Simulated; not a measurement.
# CH5ClOSi: a short trajectory

Aim: follow CH5ClOSi for 30 steps with a Langevin thermostat (1000 K) and see how far bonds stretch and how energy moves between motion and potential.

Method: BLYP/6-31G*; program: unnamed code, Gaussian basis.

## Step 1: The geometry

The geometry comes from an earlier relaxation with PBE0-D4 in a triple-zeta def2 set; it is a stationary point, not always the lowest conformer.

9 atoms, charge 0, spin multiplicity 1.

Atoms are counted from 1 here; the program's logs count them from 0.

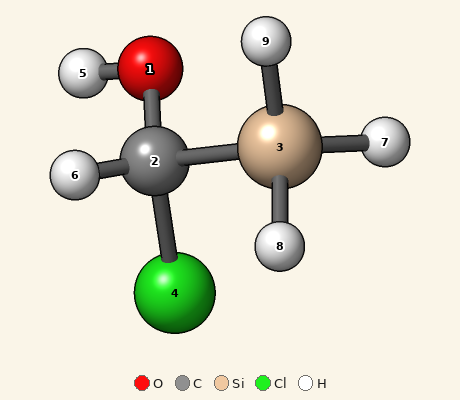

The geometry (oxygen red, carbon grey, silicon light orange, chlorine green, hydrogen white); atoms are numbered from 1 in the order of the file.

Coordinates:

```mol
CH5ClOSi
  3D, bonds by distance, orders not assigned

  9  8  0  0  0  0  0  0  0  0999 V2000
    0.3385    1.5547   -0.4286 O   0  0
   -0.4748    0.4811   -0.1355 C   0  0
    0.5819   -0.9900    0.4437 Si  0  0
   -1.4049   -0.0834   -1.6016 Cl  0  0
   -0.2023    2.3197   -0.6535 H   0  0
   -1.2646    0.7333    0.5785 H   0  0
    1.5097   -1.3639   -0.6483 H   0  0
   -0.3350   -2.1084    0.7704 H   0  0
    1.3399   -0.5895    1.6576 H   0  0
  1  2  8  0
  2  3  8  0
  2  4  8  0
  1  5  8  0
  2  6  8  0
  3  7  8  0
  3  8  8  0
  3  9  8  0
M  END
```

## Step 2: The run

File in.yaml:

```yaml
crystal:
  periodic: [false, false, false]
  atoms:
    - {symbol: O, position_ang: [0.338512, 1.554730, -0.428564]}
    - {symbol: C, position_ang: [-0.474762, 0.481059, -0.135483]}
    - {symbol: Si, position_ang: [0.581901, -0.989971, 0.443696]}
    - {symbol: Cl, position_ang: [-1.404950, -0.083429, -1.601611]}
    - {symbol: H, position_ang: [-0.202273, 2.319660, -0.653474]}
    - {symbol: H, position_ang: [-1.264591, 0.733290, 0.578483]}
    - {symbol: H, position_ang: [1.509723, -1.363903, -0.648264]}
    - {symbol: H, position_ang: [-0.335005, -2.108351, 0.770447]}
    - {symbol: H, position_ang: [1.339946, -0.589487, 1.657569]}
basis:
  gaussian: {orbitals: "6-31G*"}
hamiltonian: {xc: {name: BLYP}}
md: {timestep: 1 fs, n_steps: 30, ensemble: nvt_langevin, temperature: 1000, initial_velocities: maxwell_boltzmann, friction: 0.01, seed: 103}
```

Run with:

```
$ dft run in.yaml --threads 2 --pin off --events-out ev --progress --plain --max-ram 4352MiB
```

Standard output, shortened:

```text
Functional definition: BLYP
  name "BLYP"
  cite "Becke, Phys. Rev. A 38, 3098 (1988) doi:10.1103/PhysRevA.38.3098"
  cite "Lee, Yang & Parr, Phys. Rev. B 37, 785 (1988) doi:10.1103/PhysRevB.37.785"
[...]
959 factors; their error is unknown
[...]
mean field -23562.75304021 eV, -865.9152028201 hartree, gradient 7.5e-5 eV, S^2 0.000000; 0 other end points of the search recorded, 0 dependent functions left out
[...]
reference -23562.75335162 eV, -865.9152142640 hartree; 25, 25 occupied and 53, 53 virtual orbitals, 959 factors
md step     0: t =     0.00 fs  T =   888.9 K  F+E_penalty+E_count = -23562.75304021 eV  E_kin = 1.034080 eV  (24 SCF iters)
[...]
md step     7: t =     7.00 fs  T =   380.6 K  F+E_penalty+E_count = -23562.03881482 eV  E_kin = 0.442798 eV  (28 SCF iters)
[...]
md step    14: t =    14.00 fs  T =   627.3 K  F+E_penalty+E_count = -23562.21884764 eV  E_kin = 0.729727 eV  (29 SCF iters)
[...]
md step    21: t =    21.00 fs  T =   489.8 K  F+E_penalty+E_count = -23562.05568979 eV  E_kin = 0.569786 eV  (30 SCF iters)
[...]
md step    28: t =    28.00 fs  T =   758.9 K  F+E_penalty+E_count = -23562.36377503 eV  E_kin = 0.882831 eV  (29 SCF iters)
[...]
md step    29: t =    29.00 fs  T =   666.4 K  F+E_penalty+E_count = -23562.23515497 eV  E_kin = 0.775231 eV  (29 SCF iters)
[...]
md step    30: t =    30.00 fs  T =   623.7 K  F+E_penalty+E_count = -23562.10953929 eV  E_kin = 0.725546 eV  (26 SCF iters)
Total energy: -23562.10985626 eV, -865.8915662459 hartree
Atom 0 at     0.273967     1.607582    -0.350710 Å, force     1.946507     1.237697    -1.028451 eV/Å
Atom 1 at    -0.449785     0.504801     0.031895 Å, force    -3.409126     3.311730     0.282794 eV/Å
Atom 2 at     0.671277    -0.952566     0.500363 Å, force     0.021538     0.711478    -0.946641 eV/Å
Atom 3 at    -1.489631    -0.009862    -1.617445 Å, force     0.095769    -0.340355     0.579048 eV/Å
Atom 4 at    -0.216937     2.382445    -0.804285 Å, force     0.127375    -1.635080     0.978264 eV/Å
Atom 5 at    -1.283601     1.037863     0.667941 Å, force     0.638076    -2.181356    -0.512199 eV/Å
Atom 6 at     1.396909    -0.846339    -0.785059 Å, force     0.542006    -0.587671     0.011451 eV/Å
Atom 7 at    -0.107858    -2.162732     0.698015 Å, force    -0.310292    -0.597692     0.111830 eV/Å
Atom 8 at     1.491236    -0.606950     1.658246 Å, force     0.348147     0.081249     0.523905 eV/Å
Dipole moment:     0.126225     0.195990     0.431264 e Å
```

It took 39 s on 2 threads of Arm Neoverse V2, shared host.

## Step 3: Frames and traces

Every 2 steps, with energies from the start:

```
time (fs)  T (K)  potential (meV)  C2–Cl4 (Å)
      0.0    889              0.0       1.826
      2.0    623            351.8       1.807
      4.0    550            443.3       1.787
      6.0    478            586.4       1.772
      8.0    318            771.7       1.768
     10.0    510            547.9       1.772
     12.0    583            519.4       1.781
     14.0    627            534.2       1.794
     16.0    747            364.3       1.810
     18.0    495            675.7       1.829
     20.0    393            786.5       1.853
     22.0    631            527.0       1.882
     24.0    900            250.0       1.915
     26.0    827            300.4       1.950
     28.0    759            389.3       1.984
     30.0    624            643.5       2.017
```

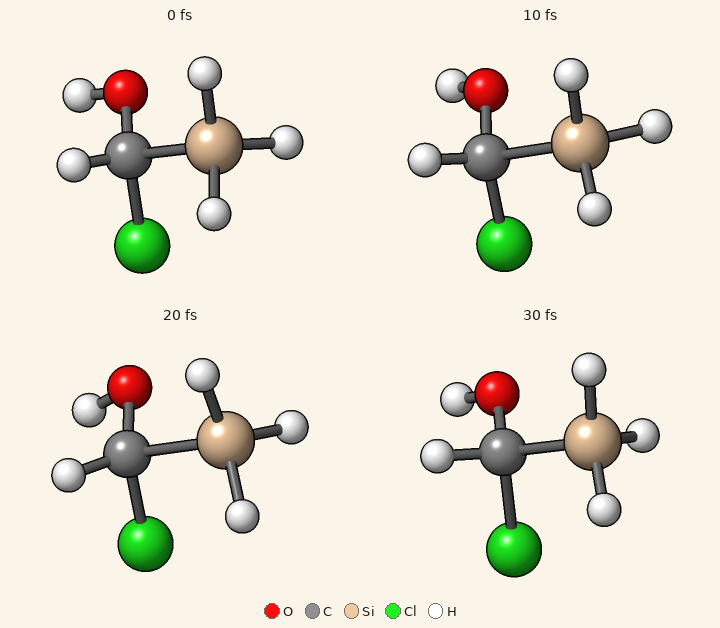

Four frames; sticks are those of the first frame.

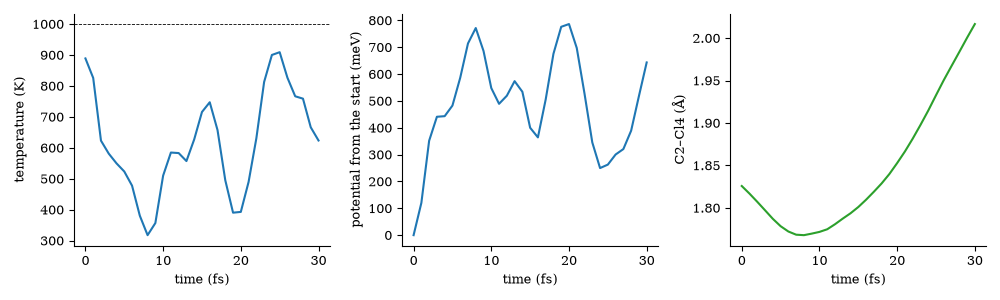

Temperature (the set value dashed), potential energy and the bond that swings most.

Positions (Å) and forces (eV/Å) at 30.0 fs:

```xyz
9

O     0.274    1.608   -0.351    1.947    1.238   -1.028
C    -0.450    0.505    0.032   -3.409    3.312    0.283
Si    0.671   -0.953    0.500    0.022    0.711   -0.947
Cl   -1.490   -0.010   -1.617    0.096   -0.340    0.579
H    -0.217    2.382   -0.804    0.127   -1.635    0.978
H    -1.284    1.038    0.668    0.638   -2.181   -0.512
H     1.397   -0.846   -0.785    0.542   -0.588    0.011
H    -0.108   -2.163    0.698   -0.310   -0.598    0.112
H     1.491   -0.607    1.658    0.348    0.081    0.524
```

## Step 4: What came out

| quantity | value |
| --- | --- |
| length | 30 steps of 1.0 fs |
| temperature, first and last frame | 889, 624 K |
| temperature, second half | mean 674 K, from 390 to 909 K |
| swing of the potential | 786 meV |
| range of C2–Cl4 | 1.768 to 2.017 Å |

In words: The temperature starts at 889 K and ranges from 318 to 909 K; in so small a system it swings widely. The first value differs from the one set because the log counts other degrees of freedom than the draw of velocities did. C2–Cl4 swings as far as any bond, by 0.25 Å; no bond breaks. A run of 30 fs gives no averages.
